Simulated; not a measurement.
# λ, α²F and ρ(T) of Ce2In8Pt (P4/mmm), part 2 of 4

Question: is the lattice of Ce2In8Pt (P4/mmm) stable, and if so, what are its coupling constant and resistivity?

DFT PBEsol, scalar-relativistic, plane waves, PAW, the trivalent lanthanide norm-conserving with 4f in the core; PAW set nc+soft_1.

So far. Step 2 (Relaxing cell and atoms): The largest force is now 9.8e-4 eV/Å and the largest stress component 0.014 GPa. The relaxed cell has a = 4.685, c = 12.193 Å (conventional setting).

### Step 3. Relaxing tightly for phonons

Residual forces and stress shift phonon frequencies, so the cell is relaxed again, with tight thresholds and the mesh and smearing of this input.

input.yaml reads:

```yaml
crystal:
  lattice:
    - [4.6847444995, 0.0, 0.0]
    - [0.0, 4.6847444995, 0.0]
    - [0.0, 0.0, 12.1926385861]
  atoms:
    - { symbol: Ce, position: [0.0, 0.0, 0.6922572473] }
    - { symbol: Ce, position: [0.0, 0.0, 0.3077427527] }
    - { symbol: In, position: [0.5, 0.0, 0.8774254244] }
    - { symbol: In, position: [0.0, 0.5, 0.8774254244] }
    - { symbol: In, position: [0.5, 0.0, 0.1225745756] }
    - { symbol: In, position: [0.0, 0.5, 0.1225745756] }
    - { symbol: In, position: [0.5, 0.0, 0.5] }
    - { symbol: In, position: [0.0, 0.5, 0.5] }
    - { symbol: In, position: [0.5, 0.5, 0.6920305463] }
    - { symbol: In, position: [0.5, 0.5, 0.3079694537] }
    - { symbol: Pt, position: [0.0, 0.0, 0.0] }
kpoints:
  mp_grid: { grid: [6, 6, 2] }
hamiltonian:
  xc: pbesol
  pseudopotentials:
    kind: paw
    paw:
      Ce: "pseudopotentials/pbe/nc/lanthanide_3plus/Ce.nc.paw"
      folder: soft_1
    xc_functional: pbe
scf:
  occupations: { method: methfessel_paxton, width: 0.2 }
output:
  forces: true
  stress: true
  eigenvalues: true
relax:
  adjacent_minimum: "off"
  f_tol: 0.001
  max_steps: 60
  cell: { stress_tol: 0.01 }
```

Run with:

```sh
> dft run input.yaml --threads 8 --pin off --max-ram 20480MiB --backend cpu --events-out ev --progress --plain --runs-dir out
```

Numbers of over 12 decimals in the logs are rounded to 6 here.

Output:

```text
[the first part of the log is left out]
  atom   8  In     0.00000000     0.00000000     0.00000000
  atom   9  In     0.00000000     0.00000000    -0.00064468
  atom  10  In     0.00000000     0.00000000     0.00064468
  atom  11  Pt    -0.00000000    -0.00000000     0.00000000
  max |Σ_I F_I| component: 8.33e-17 eV/Å
--- Stress (GPa, compression-positive) ---
        0.001584       0.000000       0.000000
        0.000000       0.001584       0.000000
        0.000000       0.000000      -0.001514
  P = ⅓ Tr σ = 0.0006 GPa (0.006 kbar)
[...]
- [0, 4.683986, 0.0]
    - [0.0, 0.0, 12.194734]
  atoms:
    - { symbol: Ce, position: [0, 0, 0.692211] }
    - { symbol: Ce, position: [0, 0, 0.307789] }
    - { symbol: In, position: [0.500000, 0, 0.877444] }
    - { symbol: In, position: [0, 0.500000, 0.877444] }
    - { symbol: In, position: [0.500000, 0, 0.122556] }
    - { symbol: In, position: [0, 0.500000, 0.122556] }
    - { symbol: In, position: [0.500000, 0, 0.500000] }
    - { symbol: In, position: [0, 0.500000, 0.500000] }
    - { symbol: In, position: [0.500000, 0.500000, 0.691926] }
    - { symbol: In, position: [0.500000, 0.500000, 0.308074] }
    - { symbol: Pt, position: [0, 0, 0] }
```

Elapsed: 35 s, on 8 threads of Arm Neoverse V1, shared host; peak memory 2.3 GiB; 4.4 min of CPU time.

Little changed from the start: no atom moved by 0.005 Å and no cell edge by 0.1 %.

This step gave:

```yaml
pressure: 5.51e-4 GPa
volume_per_atom: 24.32 Å³/atom
```

The largest force is now 6.4e-4 eV/Å and the largest stress component 0.0016 GPa, small enough for phonons.

### Step 4. Phonons: q 2×2×1, k 4×4×2

Couplings are defined for a stable lattice alone, so phonons come first.

input.yaml reads:

```yaml
crystal:
  lattice:
    - [4.6839864556, 0.0, 0.0]
    - [0.0, 4.6839864556, 0.0]
    - [0.0, 0.0, 12.1947339726]
  atoms:
    - { symbol: Ce, position: [0.0, 0.0, 0.6922112754] }
    - { symbol: Ce, position: [0.0, 0.0, 0.3077887246] }
    - { symbol: In, position: [0.5, 0.0, 0.8774444951] }
    - { symbol: In, position: [0.0, 0.5, 0.8774444951] }
    - { symbol: In, position: [0.5, 0.0, 0.1225555049] }
    - { symbol: In, position: [0.0, 0.5, 0.1225555049] }
    - { symbol: In, position: [0.5, 0.0, 0.5] }
    - { symbol: In, position: [0.0, 0.5, 0.5] }
    - { symbol: In, position: [0.5, 0.5, 0.6919258206] }
    - { symbol: In, position: [0.5, 0.5, 0.3080741794] }
    - { symbol: Pt, position: [0.0, 0.0, 0.0] }
kpoints:
  mp_grid: { grid: [4, 4, 2] }
hamiltonian:
  xc: pbesol
  pseudopotentials:
    kind: paw
    paw:
      Ce: "pseudopotentials/pbe/nc/lanthanide_3plus/Ce.nc.paw"
      folder: soft_1
    xc_functional: pbe
scf:
  occupations: { method: methfessel_paxton, width: 0.2 }
output:
  eigenvalues: true
phonons:
  method: dfpt
  qmesh: [2, 2, 1]
  temperatures: { t_max: 1000, t_step: 50 }
  qpath:
    path:
      - [[0.0, 0.0, 0.0], [0.0, 0.5, 0.0], [0.5, 0.5, 0.0], [0.0, 0.0, 0.0], [0.0, 0.0, 0.5], [0.0, 0.5, 0.5], [0.5, 0.5, 0.5], [0.0, 0.0, 0.5]]
      - [[0.0, 0.5, 0.0], [0.0, 0.5, 0.5]]
      - [[0.5, 0.5, 0.0], [0.5, 0.5, 0.5]]
    npoints: 10
```

Output:

```text
[...]
Crystal: 11 atoms, lattice volume = 267.549 Å³
Basis set: ecut = 653.07327 eV, 10159 PW (Γ), exchange–correlation on 80×80×216 points (8 copies of the dense FFT grid, shifted against one another)
Bands: 87, of which v1, the nominal top of the filled ones, is band 72 counted from 1 (71 counted from 0)
Symmetry: 16 space group operations
k-points: 12 of 32
[...]
SCF iter   1: F=—  HF=-58580.609033 eV  |F-HF|=—  |Δ(HF+E_count)|=         —  Δρ=2.26e-1  dr2=9.93e2  ethr=3.10e-3  ⟨swp⟩=6.4  Hψ=3912  notcnv=0
[...]
SCF iter  16: F=-58536.024519 eV  HF=-58536.024519 eV  |F-HF|=7.28e-12  |Δ(HF+E_count)|=  7.28e-12  S|Δr|=    0.00e0  Δρ=3.95e-8  dr2=4.79e-12  ethr=1.00e-12  ⟨swp⟩=13.8  Hψ=6327  notcnv=0
SCF 1 converged in 16 iterations: F = -58536.024519 eV  dr2 = 4.79e-12
[...]
phonons: the bands overlap, so this run is a metal and interpolates without the dipole-dipole term. If the crystal is really an insulator or semiconductor, its LO-TO splitting is missing
NSCF: frozen V_eff on 12 k-points
[...]
DFPT response loops at q = (0, 0, 0) (fractional): preconditioner auto → Kerker (q_TF=auto, 2.461 Å⁻¹) (partly filled bands, converged f_vac=0.004); β = 1.00, the filter's whole step (`scf.mixing.beta` (0.50) is not read by the response loops under this deck's `scf.mixing.preconditioner`; to damp them name `kerker` or `kerker_dos`, under which they read `scf.mixing.beta`, and type it under 1.00, their step now; both keys bind the ground state too); Anderson in place of MSR1; while a model of the screening serves, it and β = 1 on shorter waves in the place of filter and β
[...]
SCF converged after 16 iterations
Stability not checked: this state was not tested for a lower state beside it, because cold or Methfessel-Paxton smearing, or corrected tetrahedra, fill the levels in a way that the test cannot read (fill_not_monotonic; see scf.lower_state_search)
Free energy (F): -58536.024519 eV
[...]
Internal energy: -58535.990223 eV  (E = F + TS)
E sigma→0 (E₀):  -58536.015945 eV
Entropy (-TS):   -0.034295 eV (-3.118 meV/atom)
Fermi energy:    12.547884 eV
[...]
--- Band table (eV; the first three rows and the last of 12) ---
  k-point 0: bands = [... 68 lower, 11.6593, 11.9773, 12.2837, 12.7548, 12.7548, 13.2427, 14.2484, 14.2484, ... 11 higher]
  k-point 1: bands = [... 68 lower, 11.1630, 11.2055, 12.6672, 12.6672, 13.1391, 13.9334, 14.1060, 14.1289, ... 11 higher]
  k-point 2: bands = [... 68 lower, 11.4236, 11.8249, 12.0776, 12.5032, 12.9551, 13.3475, 13.6076, 13.6740, ... 11 higher]
  k-point 11: bands = [... 68 lower, 10.8044, 10.8147, 10.8147, 11.2278, 11.6642, 11.6642, 13.3545, 15.0454, ... 11 higher]
--- Phonons (Γ-DFPT): 12 representative perturbations + reference (Σ response iterations 61) ---
  ASR residual: 1.234e-4 → 0.000e0 eV/Å²; symmetrization residual: 1.842e-5 eV/Å²
  ASR residual per site (eV/Å²): 3.12e-5 3.12e-5 1.06e-4 1.06e-4 1.06e-4 1.06e-4 1.23e-4 1.23e-4 5.00e-5 5.00e-5 1.06e-4
  Γ frequencies (cm⁻¹): 0.00 0.00 0.00 45.33 45.33 50.66 50.66 74.52 75.14 75.14 75.95 78.63 78.63 80.66 81.72 81.72 92.80 99.35 103.34 104.06 104.06 117.90 124.51 124.51 140.02 141.02 141.02 149.36 154.30 154.30 161.54 168.48 168.48
--- Phonons (arbitrary-q DFPT): 3 irreducible q on the 2×2×1 mesh ---
  q = [0.0000, 0.0000, 0.0000] (star 1, of the zone-centre solve; hermiticity 4.77e-6, symmetrization 2.96e-12): -0.00 0.00 0.00 45.33 45.33 50.66 50.66 74.52 75.14 75.14 75.95 78.63 78.63 80.66 81.72 81.72 92.80 99.35 103.34 104.06 104.06 117.90 124.51 124.51 140.02 141.02 141.02 149.36 154.30 154.30 161.54 168.48 168.48
  q = [0.0000, -0.5000, 0.0000] (star 2, 21 solved perturbations in 306 linear systems a pass and spin channel, the states on 18 of 32 k-point pairs; hermiticity 1.09e-5, symmetrization 3.40e-13): 43.08 45.56 50.95 54.56 57.27 65.25 67.94 71.68 74.37 75.59 76.50 77.67 79.44 80.63 87.49 88.92 96.99 97.20 103.08 103.83 107.54 107.58 114.41 115.90 126.21 132.01 135.11 143.09 154.18 154.22 156.31 158.70 163.06
[...]
sum rule: each row above includes the acoustic sum rule's correction from the zone centre's row sums; it moved no ω² by more than (0.54 cm⁻¹)²
  mesh force constants: q→R imaginary residual 1.08e-17; ASR residual 1.234e-4 → 0.000e0 eV/Å²; symmetrization residual 4.441e-15 eV/Å²
  interpolated dispersion: 93 rows × 33 modes
  density of states and harmonic sums: on the 14×14×5 q-mesh, interpolated from the force constants of a 2×2×1 supercell (no non-analytic term)
  largest difference from the sums on the solved wave vectors: F 1.99e-1 eV, S 2.64e-4 and C_V 6.44e-5 eV/K
  zero-point energy: 0.201402 eV/cell   skipped modes (ω ≤ 0): 3   left out of the sums: 9.28e-5 of the cell's modes: C_V's classical limit lies that fraction below 3 k_B per atom; for a crystal, a wire or a layer, F and S can be off by more, and a phonons.interpolated_qmesh denser along its periods is the remedy for the sampling
```

The job ended after 16 min (8 threads; peak memory 10 GiB).

Numbers from this step:

* zero point energy: 0.2014 eV/cell
* share of imaginary modes in the plain interpolation between solved wavevectors: 0
* highest frequency, solved or plainly interpolated: 177.3 cm⁻¹
* Debye temperature (second moment): 196 K

Solved on the 2×2×1 mesh alone; all other wavevectors are interpolated, and an axis with one point has no dispersion of its own. Phonon branches along the path, in cm⁻¹:

| point | branch 1 | branch 2 | branch 3 | branch 4 | branch 30 | branch 31 | branch 32 | branch 33 |
| --- | --- | --- | --- | --- | --- | --- | --- | --- |
| Γ | 0 | 0 | 0 | 45 | 154 | 162 | 168 | 168 |
| X | 43 | 46 | 51 | 55 | 154 | 156 | 159 | 163 |
| M | 20 | 33 | 37 | 44 | 164 | 164 | 176 | 177 |
| Γ | 0 | 0 | 0 | 45 | 154 | 162 | 168 | 168 |
| Z | 24 | 24 | 26 | 26 | 157 | 165 | 168 | 168 |
| R | 35 | 48 | 50 | 61 | 154 | 157 | 160 | 163 |
| A | 20 | 34 | 36 | 42 | 165 | 165 | 176 | 177 |
| Z | 24 | 24 | 26 | 26 | 157 | 165 | 168 | 168 |
| jump to X | 43 | 46 | 51 | 55 | 154 | 156 | 159 | 163 |
| R | 35 | 48 | 50 | 61 | 154 | 157 | 160 | 163 |
| jump to M | 20 | 33 | 37 | 44 | 164 | 164 | 176 | 177 |
| A | 20 | 34 | 36 | 42 | 165 | 165 | 176 | 177 |

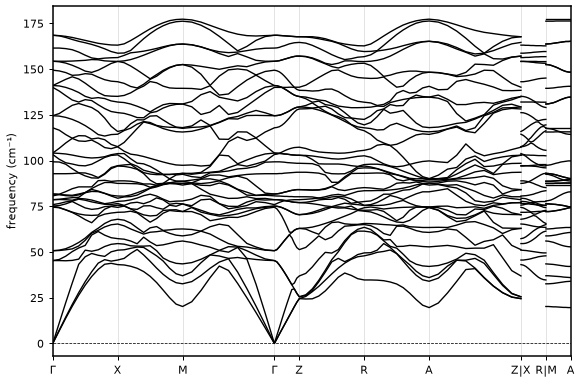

Phonon branches along the path.

Among the solved wavevectors the lowest mode, translations apart, is 20.2 cm⁻¹, so these are real on this k mesh.

### Step 5. Resistivity: q 2×2×1, k 4×4×2, scattering 8×8×8

The cheapest meshes give a first estimate and the cost of a run.

Edit input.yaml of step 4 so:

```diff
@@ -41 +41,6 @@
     npoints: 10
+  electrical_resistivity:
+    mesh: [8, 8, 8]
+    temperatures: [20.0, 50.0, 80.0, 100.0, 150.0, 200.0, 273.0, 300.0, 400.0, 500.0, 600.0, 800.0]
+  superconductivity: { mesh: [8, 8, 8], eliashberg_equations: false }
+  electron_occupations: "off"
```

Output:

```text
[...]
Crystal: 11 atoms, lattice volume = 267.549 Å³
Basis set: ecut = 653.07327 eV, 10159 PW (Γ), exchange–correlation on 80×80×216 points (8 copies of the dense FFT grid, shifted against one another)
Bands: 87, of which v1, the nominal top of the filled ones, is band 72 counted from 1 (71 counted from 0)
Symmetry: 16 space group operations
k-points: 12 of 32
[...]
SCF iter   1: F=—  HF=-58580.609033 eV  |F-HF|=—  |Δ(HF+E_count)|=         —  Δρ=2.26e-1  dr2=9.93e2  ethr=3.10e-3  ⟨swp⟩=6.4  Hψ=3912  notcnv=0
[...]
SCF iter  16: F=-58536.024519 eV  HF=-58536.024519 eV  |F-HF|=7.28e-12  |Δ(HF+E_count)|=  7.28e-12  S|Δr|=    0.00e0  Δρ=3.95e-8  dr2=4.79e-12  ethr=1.00e-12  ⟨swp⟩=13.8  Hψ=6327  notcnv=0
SCF 1 converged in 16 iterations: F = -58536.024519 eV  dr2 = 4.79e-12
[...]
SCF iter   1: F=—  HF=-58580.609033 eV  |F-HF|=—  |Δ(HF+E_count)|=         —  Δρ=2.26e-1  dr2=9.93e2  ethr=3.10e-3  ⟨swp⟩=6.4  Hψ=3912  notcnv=0
[...]
SCF iter  16: F=-58536.024519 eV  HF=-58536.024519 eV  |F-HF|=7.28e-12  |Δ(HF+E_count)|=  7.28e-12  S|Δr|=    0.00e0  Δρ=3.94e-8  dr2=4.78e-12  ethr=1.00e-12  ⟨swp⟩=2.1  Hψ=2882  notcnv=0
SCF 2 converged in 16 iterations: F = -58536.024519 eV  dr2 = 4.78e-12
[...]
SCF converged after 16 iterations
[...]
Free energy (F): -58536.024519 eV
[...]
Internal energy: -58535.990223 eV  (E = F + TS)
E sigma→0 (E₀):  -58536.015945 eV
Entropy (-TS):   -0.034295 eV (-3.118 meV/atom)
Fermi energy:    12.547884 eV
[...]
--- Band table (eV; the first three rows and the last of 12) ---
  k-point 0: bands = [... 68 lower, 11.6593, 11.9773, 12.2837, 12.7548, 12.7548, 13.2427, 14.2484, 14.2484, ... 11 higher]
  k-point 1: bands = [... 68 lower, 11.1630, 11.2055, 12.6672, 12.6672, 13.1391, 13.9334, 14.1060, 14.1289, ... 11 higher]
  k-point 2: bands = [... 68 lower, 11.4236, 11.8249, 12.0776, 12.5032, 12.9551, 13.3475, 13.6076, 13.6740, ... 11 higher]
  k-point 11: bands = [... 68 lower, 10.8044, 10.8147, 10.8147, 11.2278, 11.6642, 11.6642, 13.3545, 15.0454, ... 11 higher]
[...]
ASR residual: 1.271e-5 → 0.000e0 eV/Å²; symmetrization residual: 2.755e-7 eV/Å²
[...]
--- Phonons (arbitrary-q DFPT): 3 irreducible q on the 2×2×1 mesh ---
[...]
interpolated dispersion: 93 rows × 33 modes
[...]
--- Electrical resistivity: potentials and phonons of a 2×2×1 supercell ---
  scattering by harmonic phonons alone, with no dipole-dipole term; scattering by other electrons, impurities, surfaces and spin disorder is left out, and so is spin–orbit coupling
  the resistivity is that of a variational response, whose dependence on the energy is improved iteratively
  at the Fermi level of each mesh (of a tensor a third of its trace):
           mesh   spin    states/(eV spin)  plasma energy (eV)         λ      λ_tr    ħω_log (meV)
          8×8×8                     1.8807              4.5438    0.3960    0.4058           9.030
          4×4×4                     7.2709              4.3824    1.6285    1.7474           8.547
  resistivity on the deck's mesh, µΩ·cm:
     T (K)       trace/3  mesh converged            xx            yy            zz    lowest order   relaxation time
     20.00     2.5997e-1              no     2.0435e-1     2.0435e-1     3.7120e-1       3.5588e-1         2.6063e-1
     50.00      2.5913e0              no      2.0655e0      2.0655e0      3.6430e0        2.8312e0          2.5418e0
     80.00      5.5464e0              no      4.3841e0      4.3841e0      7.8709e0        5.7629e0          5.4440e0
    100.00      7.4871e0              no      5.8924e0      5.8924e0      1.0677e1        7.6993e0          7.3559e0
    150.00      1.2218e1              no      9.5391e0      9.5391e0      1.7575e1        1.2476e1          1.2021e1
    200.00      1.6912e1              no      1.3129e1      1.3129e1      2.4478e1        1.7261e1          1.6652e1
    273.00      2.3806e1              no      1.8368e1      1.8368e1      3.4681e1        2.4313e1          2.3454e1
    300.00      2.6365e1              no      2.0308e1      2.0308e1      3.8479e1        2.6934e1          2.5978e1
    400.00      3.5836e1              no      2.7473e1      2.7473e1      5.2562e1        3.6630e1          3.5314e1
    500.00      4.5200e1              no      3.4562e1      3.4562e1      6.6474e1        4.6235e1          4.4536e1
    600.00      5.4414e1              no      4.1568e1      4.1568e1      8.0107e1        5.5707e1          5.3600e1
    800.00      7.2421e1              no      5.5409e1      5.5409e1      1.0645e2        7.4268e1          7.1289e1
  mean free path at 20 K (of a tensor a third of its trace): 987 nm by what each carries, 788 by the Fermi surface alone
  Hall coefficient in a weak field at 20 K (a third of the trace): 4.902e-10 m³/C (how far it moves between the two finest meshes is not known); by each state's relaxation time: 4.880e-10 m³/C; by a constant relaxation time: 3.064e-10 m³/C
[...]
the resistivity times a path that all electrons share, by the Fermi surface of the deck's mesh alone (a third of the trace): 2.035e-15 Ω·m²
  not converged in the mesh (λ; λ_tr; the resistivity at 20 K by 178.88 %; the resistivity at 50 K by 152.79 %; the resistivity at 80 K by 133.10 %; the resistivity at 100 K by 119.31 %; the resistivity at 150 K by 96.13 %; the resistivity at 200 K by 83.90 %; the resistivity at 273 K by 74.62 %; the resistivity at 300 K by 72.48 %; the resistivity at 400 K by 67.83 %; the resistivity at 500 K by 65.64 %; the resisti [...]
  vibrations of 4 cells: unjudged by the run; compare a larger repeat
  the changes of the potential over all sites missed a rigid shift's by 0.00 % (the site terms' by 0.02 %)
  between the force constants' wavevectors the phonons are obtained by Fourier interpolation alone: phonons.electron_occupations is off
--- Superconductivity: potentials and phonons of a 2×2×1 supercell ---
  pairing by harmonic phonons, in the closed forms alone; spin fluctuations are left out, and so is spin–orbit coupling
           mesh         λ    ħω_log (meV)  μ* declared at (meV)
          8×8×8    0.3960           9.030               10.950
          4×4×4    1.6285           8.547               10.393
  λ by the species' shares of the modes' patterns: Ce 0.0623, In 0.2961, Pt 0.0375
  transition temperature on the deck's mesh (K), isotropic and anisotropic, restricted to the Fermi surface (FSR) and over the full bandwidth (FBW), and the last with the density of states resolved in a narrower window:
        μ*   McMillan   Allen–Dynes      iso. FSR      iso. FBW    aniso. FSR    aniso. FBW  narrow window
      0.08      0.651         0.662             -             -             -             -              -
      0.10      0.415         0.421             -             -             -             -              -
      0.12      0.242         0.245             -             -             -             -              -
      0.13      0.177         0.179             -             -             -             -              -
      0.14      0.125         0.126             -             -             -             -              -
      0.16      0.054         0.055             -             -             -             -              -
      0.20      0.004         0.004             -             -             -             -              -
  not judged without the Eliashberg equations: between neighbouring meshes, the two finest first, λ moves by 311.27 %
  vibrations of 4 cells: unjudged by the run; compare a larger repeat
[...]
```

Run time: 28 min. Hardware: 8 threads; peak memory 10 GiB; 3.3 h of CPU time.

This step gave:

| Property | Result |
| --- | --- |
| resistivity at 300 K | 26.36 μΩ cm, mean of the axes |
| coupling constant λ | 0.396 |
| density of states at the Fermi level | 1.881 states/eV a spin and cell |
| log mean phonon energy ħω_log | 9.03 meV |
| transport coupling constant λ_tr | 0.418, 0.418, 0.3814 (xx, yy, zz) |
| Drude plasma energy | 4.967, 4.967, 3.548 eV (xx, yy, zz) |
| resistivity times mean free path | 16.35, 16.35, 28.33 × 10⁻¹⁶ Ω m² (xx, yy, zz) |
| second-moment phonon energy ħω₂ | 10.95 meV |

Some points of the scattering mesh along the symmetry lines, up to three branches each (those of largest λ), at most 39 rows; the frequencies are those of the scattering step, which can differ from the solved and plainly interpolated ones; single rows converge slowly. Mode couplings:

| q1 | q2 | q3 | branch | ħω (meV) | λ_q | half width (meV) |
| --- | --- | --- | --- | --- | --- | --- |
| 0.5 | 0.5 | 0 | 1 | 2.5 | 0.0908 | 0.00335 |
| 0.5 | 0.5 | 0 | 4 | 5.39 | 0.0853 | 0.0146 |
| 0.5 | 0.5 | 0 | 6 | 7.29 | 0.159 | 0.0498 |
| 0 | 0 | 0.375 | 1 | 2.34 | 0.0359 | 0.00116 |
| 0 | 0 | 0.375 | 2 | 2.34 | 0.0359 | 0.00116 |
| 0 | 0 | 0.375 | 14 | 9.95 | 0.0514 | 0.0301 |
| 0.375 | 0.5 | 0.5 | 1 | 3.2 | 0.0459 | 0.00278 |
| 0.375 | 0.5 | 0.5 | 2 | 4.83 | 0.023 | 0.00318 |
| 0.375 | 0.5 | 0.5 | 6 | 7.72 | 0.0538 | 0.0189 |
| 0 | 0.5 | 0.125 | 1 | 5.16 | 0.037 | 0.00582 |
| 0 | 0.5 | 0.125 | 4 | 6.82 | 0.0467 | 0.0128 |
| 0 | 0.5 | 0.125 | 5 | 7.29 | 0.0666 | 0.0209 |
| 0.5 | 0.5 | 0.5 | 1 | 2.43 | 0.0672 | 0.00235 |
| 0.5 | 0.5 | 0.5 | 6 | 7.52 | 0.0937 | 0.0313 |
| 0.5 | 0.5 | 0.5 | 12 | 10.28 | 0.0347 | 0.0217 |

By its own test the run is not converged in the mesh. λ = 0.396 and 26.4 μΩ cm at 300 K. The run's own test puts 72 % between its two finest meshes on the component of the resistivity at 300 K that moves most, so it is not converged. By the run's own test λ moves by 311 % between its two finest scattering meshes.

(Part 2 of 4 ends here.)

[Logs are printed without paths, hosts, clocks, repeated set-up lines and the standing remarks that a program may print on its own settings, such as how far it seeks lower states.]

[Hosts, paths, dates, database ids (printed as entryN), source tags and the programs' standing remarks are cut or masked in the printed files.]
